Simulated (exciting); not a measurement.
# S L₂,₃-edge absorption of Ag3SI, all-electron BSE

Aim: the S L₂,₃ absorption edge of Ag3SI with the electron–hole interaction treated explicitly, and what each term of the kernel does.

Program: exciting sodium. Level of theory: X-ray absorption, core-level Bethe-Salpeter equation, exchange and statically screened direct term, Tamm-Dancoff, all-electron LAPW+lo LDA. Results are calculated unless marked as measured.

## 1. Set-up

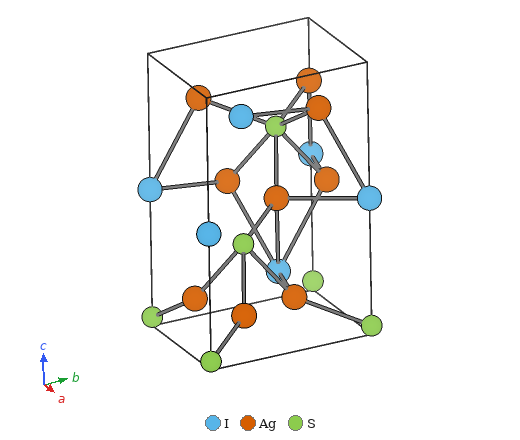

Start, viewed slightly off an axis; iodine blue, silver orange, sulfur green. This picture shows the conventional cell, with its axes. Bonds to atoms that aren't drawn are left out. Some periodic images of atoms are drawn too.

Structure file:

```xyz
5
Lattice="3.4417 1.9871 2.8101 -3.4417 1.9871 2.8101 0.0000 -3.9741 2.8101" Properties=species:S:1:pos:R:3 pbc="T T T"
I     0.0000    0.0000    4.2152
Ag    3.0012   -0.3040    4.0382
Ag   -1.7639   -2.4471    4.0382
Ag   -1.2373    2.7511    4.0382
S     0.0000    0.0000    0.2689
```

Differences between curves are given as r.m.s. difference over r.m.s. height.

## 2. The self-consistent potential

The species files are the program's own, with muffin-tin radii set in the input.

input.xml reads:

```
<input>
  <title>Ag3SI</title>
  <structure speciespath="." autormt="false" epslat="1.0e-5">
    <crystal>
      <basevect>6.5038452570 3.7549968099 5.3103674153</basevect>
      <basevect>-6.5038452570 3.7549968099 5.3103674153</basevect>
      <basevect>0.0000000000 -7.5099936199 5.3103674153</basevect>
    </crystal>
    <species speciesfile="I.xml" rmt="2.300">
      <atom coord="0.5000000000 0.5000000000 0.5000000000"/>
    </species>
    <species speciesfile="Ag.xml" rmt="2.300">
      <atom coord="0.8895000000 0.0175000000 0.5300000000"/>
      <atom coord="0.0175000000 0.5300000000 0.8895000000"/>
      <atom coord="0.5300000000 0.8895000000 0.0175000000"/>
    </species>
    <species speciesfile="S.xml" rmt="2.300">
      <atom coord="0.0319000000 0.0319000000 0.0319000000"/>
    </species>
  </structure>
  <groundstate do="fromscratch" xctype="LDA_PW" ngridk="3 3 3" rgkmax="7" gmaxvr="14" nempty="8" swidth="0.001" maxscl="100" epsengy="1e-5"/>
</input>
```

The run is started by

```sh
> OMP_NUM_THREADS=1 mpirun -n 4 exciting
```

The program printed:

```text
EXCITING SODIUM started
********************************************************************************
* Ground-state run starting from atomic densities                              *
********************************************************************************
+ Starting initialization                                                      +
 Lattice vectors (cartesian) :
      6.5038452570      3.7549968099      5.3103674153
     -6.5038452570      3.7549968099      5.3103674153
      0.0000000000     -7.5099936199      5.3103674153
 Reciprocal lattice vectors (cartesian) :
      0.4830361931      0.2788810761      0.3943974001
     -0.4830361931      0.2788810761      0.3943974001
      0.0000000000     -0.5577621522      0.3943974001
 Unit cell volume                           :     778.1361515262
 Brillouin zone volume                      :       0.3187748223
 Species :    1 (I)
     parameters loaded from                 :    I.xml
     name                                   :    iodine
     nuclear charge                         :     -53.00000000
     electronic charge                      :      53.00000000
     atomic mass                            :  231332.69700000
     muffin-tin radius                      :       2.30000000
     # of radial points in muffin-tin       :     400
     atomic positions (lattice) :
       1 :   0.00000000  0.00000000  0.00000000
 Species :    2 (Ag)
     parameters loaded from                 :    Ag.xml
     name                                   :    silver
     nuclear charge                         :     -47.00000000
     electronic charge                      :      47.00000000
     atomic mass                            :  196631.69970000
     muffin-tin radius                      :       2.30000000
     # of radial points in muffin-tin       :     400
     atomic positions (lattice) :
       1 :   0.38950000  0.51750000  0.03000000
       2 :   0.51750000  0.03000000  0.38950000
       3 :   0.03000000  0.38950000  0.51750000
 Species :    3 (S)
     parameters loaded from                 :    S.xml
     name                                   :    sulphur
     nuclear charge                         :     -16.00000000
     electronic charge                      :      16.00000000
     atomic mass                            :   58452.74216000
     muffin-tin radius                      :       2.30000000
     # of radial points in muffin-tin       :     300
     atomic positions (lattice) :
       1 :   0.53190000  0.53190000  0.53190000
 Total number of atoms per unit cell        :       5
 Spin treatment                             :    spin-unpolarised
 Number of Bravais lattice symmetries       :      48
 Number of crystal symmetries               :       3
 k-point grid                               :       3    3    3
 Total number of k-points                   :      11
 k-point set is reduced with crystal symmetries
 R^MT_min * |G+k|_max (rgkmax)              :       7.00000000
 Species with R^MT_min                      :       1 (I)
 Maximum |G+k| for APW functions            :       3.04347826
 Maximum |G| for potential and density      :      14.00000000
 G-vector grid sizes                        :      45    45    45
 Total number of G-vectors                  :   36137
 Maximum angular momentum used for
     APW functions                          :       8
     computing H and O matrix elements      :       8
     potential and density                  :       8
     inner part of muffin-tin               :       2
 Total nuclear charge                       :    -210.00000000
 Total electronic charge                    :     210.00000000
 Total core charge                          :     130.00000000
 Total valence charge                       :      80.00000000
 Number of empty states                     :       8
 Total number of valence states             :      49
 Maximum Hamiltonian size                   :     430
 Maximum number of plane-waves              :     373
 Total number of local-orbitals             :      57
 Exchange-correlation type                  :       3
     Perdew-Wang, Phys. Rev. B 45, 13244 (1992)
 Smearing scheme                            :    Gaussian
 Smearing width                             :       0.00100000
 Using multisecant Broyden potential mixing
+ Ending initialization                                                        +
********************************************************************************
* Groundstate module started                                                   *
********************************************************************************
 Output level for this task is set to normal
+ Self-consistent loop started                                                 +
 Density and potential initialised from atomic data
+ SCF iteration number :    1                                                  +
 Total energy                               :    -23419.59196097
 _______________________________________________________________
 Fermi energy                               :         0.18671328
 Kinetic energy                             :     24625.87996868
 Coulomb energy                             :    -47412.18582167
 Exchange energy                            :      -613.53509473
 Correlation energy                         :       -19.75101325
 DOS at Fermi energy (states/Ha/cell)       :         0.00000000
 Electron charges :
     core                                   :       130.00000000
     core leakage                           :         0.00124254
     valence                                :        80.00000000
     interstitial                           :         9.87793524
     charge in muffin-tin spheres :
                  atom     1     I          :        49.91804159
                  atom     2    Ag          :        45.01025286
                  atom     3    Ag          :        45.01025286
                  atom     4    Ag          :        45.01025286
                  atom     5     S          :        15.17326458
     total charge in muffin-tins            :       200.12206476
     total charge                           :       210.00000000
 Estimated fundamental gap                  :         0.01225219
        valence-band maximum at    6      0.3333  0.6667  0.0000
     conduction-band minimum at    1      0.0000  0.0000  0.0000
[... further iterations ...]
| Convergence targets achieved. Performing final SCF iteration                 +
 Total energy                               :    -23448.57608663
 _______________________________________________________________
 Fermi energy                               :         0.16115427
 Kinetic energy                             :     24606.37666298
 Coulomb energy                             :    -47421.07445243
 Exchange energy                            :      -614.11139770
 Correlation energy                         :       -19.76689948
 DOS at Fermi energy (states/Ha/cell)       :         0.00000000
 Electron charges :
     core                                   :       130.00000000
     core leakage                           :         0.00123558
     valence                                :        80.00000000
     interstitial                           :         9.68938525
     charge in muffin-tin spheres :
                  atom     1     I          :        49.91565307
                  atom     2    Ag          :        45.19368104
                  atom     3    Ag          :        45.19368104
                  atom     4    Ag          :        45.19368104
                  atom     5     S          :        14.81391854
     total charge in muffin-tins            :       200.31061475
     total charge                           :       210.00000000
 Estimated fundamental gap                  :         0.01881983
        valence-band maximum at    6      0.3333  0.6667  0.0000
     conduction-band minimum at    1      0.0000  0.0000  0.0000
+ Self-consistent loop stopped                                                 +
 STATE.OUT is written
********************************************************************************
* Groundstate module stopped                                                   *
********************************************************************************
 Total time spent (seconds)                 :        53.45
| EXCITING SODIUM stopped                                                      =
```

Wall time 56 s (4 MPI ranks of Arm Neoverse V1, shared host).

The mesh shows a gap of 0.51 eV. Core levels (Dirac, from the valence top):

```
atom  level  energy (eV)
   S  1s1/2      -2390.7
   S  2s1/2       -204.5
   S  2p1/2       -151.0
   S  2p3/2       -149.8
```

## 3. A richer basis for the empty states

Each species file gets more local orbitals, built from u and its energy derivative at 0.15 Ha and u at 0.9 Ha.

input.xml is that of step 2.

SPECIES.xml, added lines reads:

```
<lo l="L">  <!-- L = 0, 1, 2 -->
  <wf matchingOrder="0" trialEnergy="0.1500" searchE="false"/>
  <wf matchingOrder="1" trialEnergy="0.1500" searchE="false"/>
  <wf matchingOrder="0" trialEnergy="0.9000" searchE="false"/>
</lo>
```

The run is started by

```sh
> OMP_NUM_THREADS=1 mpirun -n 4 exciting
```

The program printed:

```text
EXCITING SODIUM started
********************************************************************************
* Ground-state run starting from atomic densities                              *
********************************************************************************
+ Starting initialization                                                      +
[... lattice and species ...]
 Spin treatment                             :    spin-unpolarised
 Number of Bravais lattice symmetries       :      48
[...]
valence-band maximum at    5      0.6667  0.3333  0.0000
     conduction-band minimum at    1      0.0000  0.0000  0.0000
+ Self-consistent loop stopped                                                 +
 STATE.OUT is written
********************************************************************************
* Groundstate module stopped                                                   *
********************************************************************************
 Total time spent (seconds)                 :        48.49
| EXCITING SODIUM stopped                                                      =
[key lines of the parts left out:]
Total energy                               :    -23448.57747886
Fermi energy                               :         0.16161540
```

Run time: 50 s. Hardware: 4 MPI ranks.

Against the first ground state the total energy moves by -8 meV an atom and the gap by 0.00 eV.

[end of part 1 of 3]

[Banner, clock and machine lines of the logs are left out without a mark of their own.]

[Logs are printed without paths, hosts, clocks, repeated set-up lines and the standing remarks that a program may print on its own settings, such as how far it seeks lower states.]

[Hosts, paths, dates, database ids (printed as entryN), source tags and the programs' standing remarks are cut or masked in the printed files.]
